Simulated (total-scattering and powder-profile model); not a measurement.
# Distances between atoms in TiO: the function G(r)

TiO, monoclinic, space group C2/m (No. 12), with a = 9.340 Å, b = 4.142 Å, c = 5.855 Å and β = 107.5°. The reduced pair distribution function G(r) below was computed from this structure for X-rays, with data up to Q = 18 Å⁻¹.

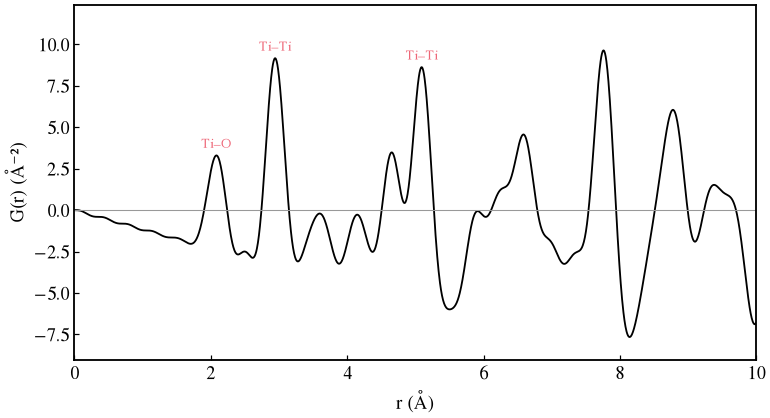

Ti–O pairs make the first peak, at 2.08 Å. In the structure Ti has on average 4.8 O neighbours at 1.95 to 2.23 Å. Next come O–O pairs at 2.79 to 3.08 Å and Ti–Ti pairs at 2.89 to 3.03 Å. With X-rays a pair counts by the product of its electrons: Ti–Ti weighs 7.6 times as much as O–O. Below the first distance there are no pairs, so G(r) falls along −4πρ₀r, here with ρ₀ = 0.093 atoms/Å³; the ripples on that line and between the peaks come from the cut at Q = 18 Å⁻¹.
